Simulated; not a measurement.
## Electronic structure of LiCe$_{3}$ in real space

The calculation's input:

```
crystal:
  lattice:
    bravais: cubic
    a: 4.73787
  space_group: 221
  atoms:
    - { symbol: Li, position: [0.0, 0.0, 0.0] }
    - { symbol: Ce, position: [0.5, 0.5, 0.0] }
basis:
  ecutwfc: 462.593566181796
kpoints:
  mp_grid:
    grid: [6, 6, 6]
hamiltonian:
  xc: pbe
magnetization:
  spin_polarized: true
  per_species:
    Ce: 1.0
scf:
  occupations:
    method: cold
    width: 0.1
output:
  write_density: true
  write_potential: true
  volumetric_format: npy
  elf: true
  dos:
    de: 0.05
  eigenvalues: true
```

Launched as:

```sh
python lice3.py
```

Below, planes, directions and counts refer to the conventional cell (a = 4.74 Å, b = 4.74 Å, c = 4.74 Å, α = 90.00°, β = 90.00°, γ = 90.00°).

Space group Pm-3m; a structure from a database of computed crystals, not necessarily the ambient phase; the SCF solution may not be the lowest one; no Hubbard U on the f states and no spin–orbit coupling; spin-polarised.

Computed with DFT PBE, plane waves, PAW.

In a PAW calculation such maps are meaningful between the atoms, not at the nuclei.

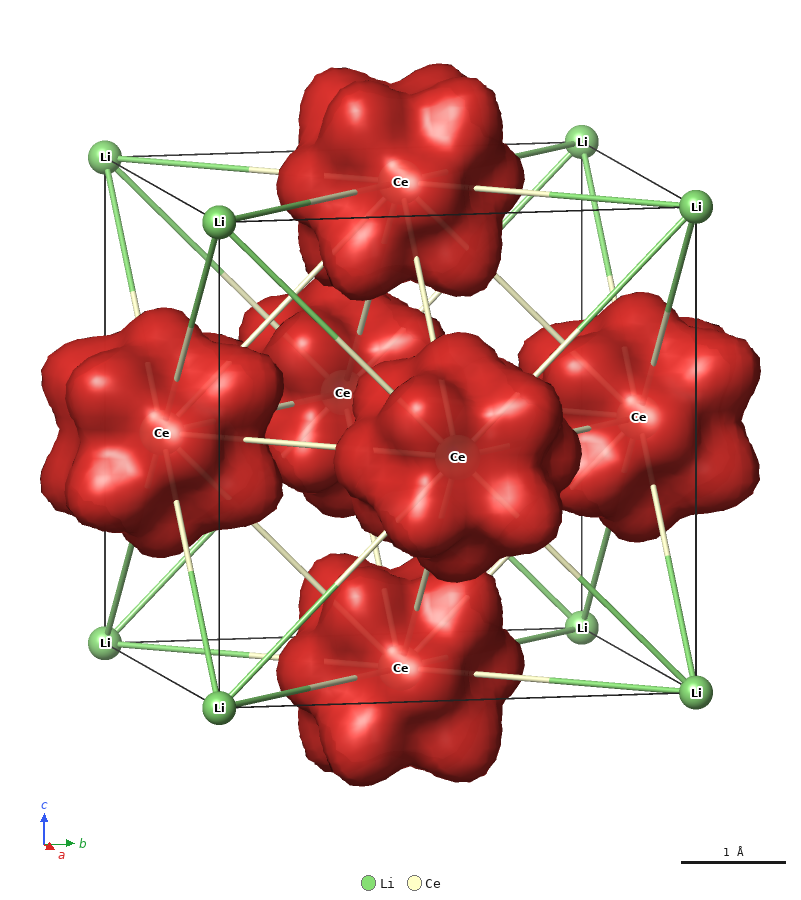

Figure 1. Isosurface of the spin density at +0.02 e/Å³ (red), seen slightly off an axis. Sticks mark near contacts.

Q: Describe the spin distribution.

A: The spin density sits on Ce: +0.7 μB (×3) in one cell of 4 atoms: parallel moments (a ferromagnetic arrangement) in this solution. The cell of the calculation (4 atoms) carries 2.5 μB of net spin moment.

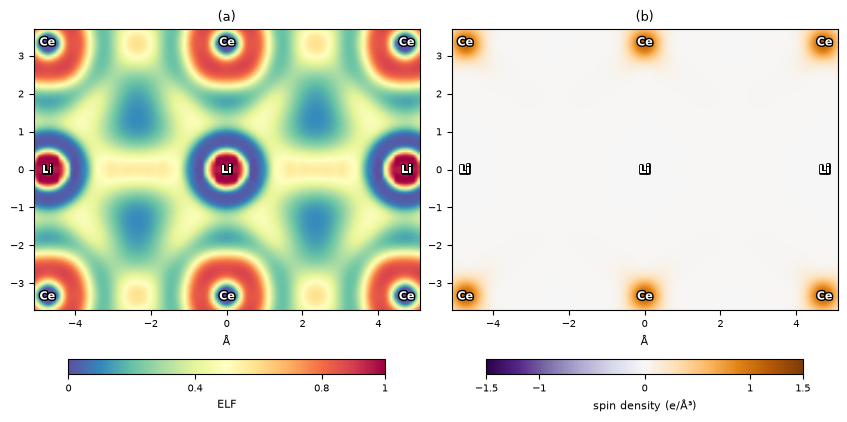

Figure 2. (a) electron localisation function; (b) spin density on the (101) plane of the conventional cell.

Q: What do the fields say about this system?

A:
- The plane passes through Li and Ce nuclei.
- Li–Ce (3.35 Å): the ELF is about 0.15 at the midpoint (no localised pair shows between them).
- The features right at Ce lie inside the PAW spheres, where the map follows smoothed inner orbitals and isn't to be read closely.

Cost: the run behind this (4 atoms in its input) took 16 s (wall time) on one thread (processor not recorded). The program was a development build.
